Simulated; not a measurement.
# AlH₄ (doublet): the correlation ladder at scale of all distances = 1.000, 6-31G, part 2 of 2

Gaussian basis; 6-31G, core rule «outside noble gas», up to 5 orbitals frozen.

**13. CASSCF and NEVPT2, 3 electrons in 3 orbitals**

in.yaml reads:

```yaml
crystal:
  periodic: [false, false, false]
  atoms:
    - {symbol: Al, position_ang: [-0.059867, 0.000147, -0.132768]}
    - {symbol: H, position_ang: [0.448722, 0.001802, 1.985772]}
    - {symbol: H, position_ang: [-0.317066, -0.008906, 1.956389]}
    - {symbol: H, position_ang: [0.733301, 1.383310, -0.188797]}
    - {symbol: H, position_ang: [0.737612, -1.380129, -0.199290]}
basis:
  gaussian: {orbitals: 6-31G}
magnetization: {spin_polarized: false, initial_magnetization: 1}
correlation: {method: sc_nevpt2, electrons: outside_noble_gas, active_space: {window: {electrons: 3, orbitals: 3}}}
```

Command:

```console
$ dft run in.yaml --threads 1 --pin off --events-out ev --progress --plain --max-ram 2393MiB
```

Output, shortened:

```text
Functional definition: HF
  name "HF"
  cite "Fock, Z. Phys. 61, 126 (1930) doi:10.1007/BF01340294"
  parent pbe
[...]
266 factors; integrals over basis functions are off by at most 1.1e-3 eV
[...]
mean field -6642.48366932 eV, -244.1067724105 hartree, gradient 6.6e-6 eV, S^2 0.750000; 0 other end points of the search recorded, 0 dependent functions left out
reference -6642.48366932 eV, -244.1067724105 hartree; 9, 8 occupied and 12, 13 virtual orbitals, 266 factors
state -6643.01482489 eV, -244.1262920177 hartree
state -6643.01482489 eV, -244.1262920177 hartree; corrected -6643.94960675 eV, -244.1606446171 hartree
state -6642.88932257 eV, -244.1216798924 hartree
state -6642.88932257 eV, -244.1216798924 hartree; corrected -6643.92831099 eV, -244.1598620126 hartree
state -6643.01482489 eV, -244.1262920177 hartree; corrected -6643.94960675 eV, -244.1606446171 hartree
Total energy: -6643.94960675 eV, -244.1606446171 hartree
```

Run time: 0.21 s. Hardware: 1 thread of Arm Neoverse V2, shared host.

From the report: 9 determinants; active occupations 1.98, 1.00, 0.02.

**14. Full CI**

in.yaml: that of step 13 with these lines changed.

```diff
@@ -11,2 +11,2 @@
 magnetization: {spin_polarized: false, initial_magnetization: 1}
-correlation: {method: sc_nevpt2, electrons: outside_noble_gas, active_space: {window: {electrons: 3, orbitals: 3}}}
+correlation: {method: fci, electrons: outside_noble_gas}
```

Same command.

Output:

```text
Functional definition: HF
  name "HF"
  cite "Fock, Z. Phys. 61, 126 (1930) doi:10.1007/BF01340294"
  parent pbe
  exchange = exact_x
  correlation = 0
465 factors; integrals over basis functions are off by at most 8.5e-8 eV
mean field evaluation 1: about -6641.8286 eV, gradient 8.6e0 eV
mean field evaluation 2: about -6641.8308 eV, gradient 8.6e0 eV
mean field evaluation 4: about -6642.4829 eV, gradient 2.6e-1 eV
mean field evaluation 8: about -6642.4838 eV, gradient 1.2e-3 eV
mean field -6642.48376334 eV, -244.1067758657 hartree, gradient 6.9e-6 eV, S^2 0.750000; 0 other end points of the search recorded, 0 dependent functions left out
mean field evaluation 16: about -6642.4909 eV, gradient 2.6e-1 eV
5 core orbitals not correlated: weight in the atoms' cores, before any rotation towards them, 1.000 or more for the frozen orbitals, at most 0.000 for the correlated occupied ones
reference -6642.48376334 eV, -244.1067758657 hartree; 4, 3 occupied and 12, 13 virtual orbitals, 465 factors
state -6644.43856622 eV, -244.1786135465 hartree
Total energy: -6644.43856622 eV, -244.1786135465 hartree
```

Run time: 4.3 s. Hardware: 1 thread of Arm Neoverse V2, shared host.

From the report: 1,019,200 determinants, symmetry A.

**15. Natural occupations**

Natural occupations of the FCI state about the gap (report; correlated orbitals 1 to 10): 1.972, 1.965, 1.960, 0.995, 0.033, 0.023, 0.022, 0.011, 0.005, 0.004. The count of effectively unpaired electrons, Σ n²(2 − n)², is 1.02; a single determinant of this spin has 1.

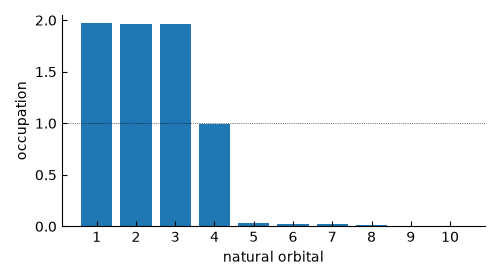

Natural occupations of the FCI state.

**16. Misses and costs**

The yardstick is full CI for this spin, exact in this basis with these frozen cores. Rows without a time come out of other runs: HF, MP2 and CCSD of CCSD(T), CCSDT of CCSDT(Q), CASSCF and MRCISD of the multireference runs. The times of RCCSD(T), UCCSD(T) include forces.

Differences are taken before rounding.

```
     method  energy from the lowest RHF (kcal/mol)  from FCI (kcal/mol)    time
        RHF                                   0.00               +45.08        
        UHF                                  -0.23               +44.85        
       RMP2                                 -30.99               +14.09        
       UMP2                                 -31.05               +14.03        
       CISD                                 -43.09                +1.99  0.21 s
      RCCSD                                 -44.46                +0.62        
      UCCSD                                 -44.46                +0.62        
   RCCSD(T)                                 -44.87                +0.21  0.42 s
   UCCSD(T)                                 -44.87                +0.21  0.42 s
    BCCD(T)                                 -44.87                +0.21  0.27 s
     RCCSDT                                 -45.07                +0.01        
     UCCSDT                                 -45.07                +0.01        
     CISDTQ                                 -45.05                +0.04   1.1 s
  RCCSDT(Q)                                 -45.08                 0.00  0.72 s
  UCCSDT(Q)                                 -45.08                 0.00  0.66 s
    RCCSDTQ                                 -45.08                 0.00     7 s
    UCCSDTQ                                 -45.08                 0.00     6 s
CASSCF pair                                 -12.25               +32.83        
NEVPT2 pair                                 -33.81               +11.28  0.21 s
        FCI                                 -45.08                    0   4.3 s
```

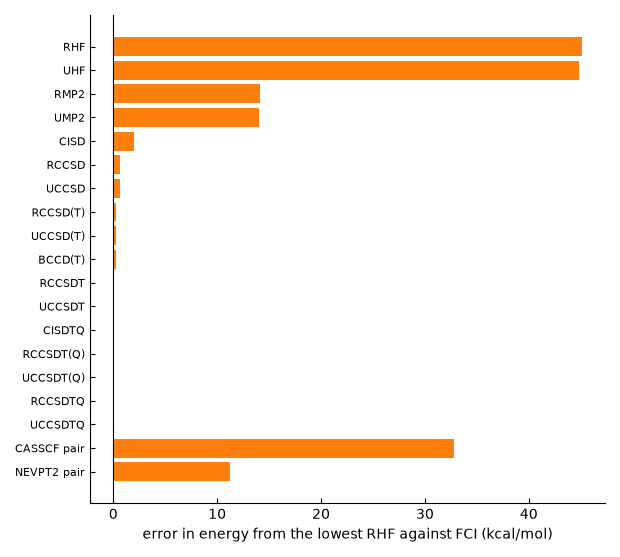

How far each level lands from FCI.

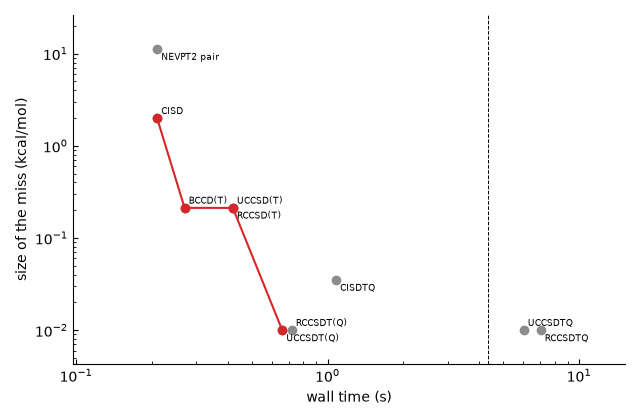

Accuracy for the time spent; red marks the levels that beat every quicker one drawn (of those quicker than the yardstick), and the dashed line is the time of FCI. Misses under 0.01 kcal/mol are drawn at that value. Times are from a shared host. Runs this short are mostly start-up, so their order is noise.

Not comparable, so not listed: CASSCF and MRCISD+Q, 3 electrons in 3 orbitals (they don't share determinant, frozen orbitals or solution with the rows shown, or repeat one).

**17. Results**

The summary covers parts 1 to 2.

| quantity | value |
| --- | --- |
| FCI below the RHF energy | -1.9549 eV |
| RMP2 from FCI | +14.09 kcal/mol |
| UMP2 from FCI | +14.03 kcal/mol |
| RCCSD from FCI | +0.62 kcal/mol |
| RCCSD(T) from FCI | +0.21 kcal/mol |
| UCCSD(T) from FCI | +0.21 kcal/mol |
| RCCSDT(Q) from FCI | 0.00 kcal/mol |
| UCCSDT(Q) from FCI | 0.00 kcal/mol |
| NEVPT2 pair from FCI | +11.28 kcal/mol |
| levels within 1 kcal/mol (43 meV) | RCCSD, UCCSD, RCCSD(T), UCCSD(T), BCCD(T), RCCSDT, UCCSDT, CISDTQ, RCCSDT(Q), UCCSDT(Q), RCCSDTQ, UCCSDTQ |
| T1 diagnostic | 0.013 |
| effectively unpaired electrons | 1.02 |

RCCSD(T) lands +0.21 kcal/mol from the yardstick (0.5 % of the correlation energy). One determinant dominates. These misses are within one basis, not against nature; the frozen cores of restricted and unrestricted runs differ, which can shift their rows.
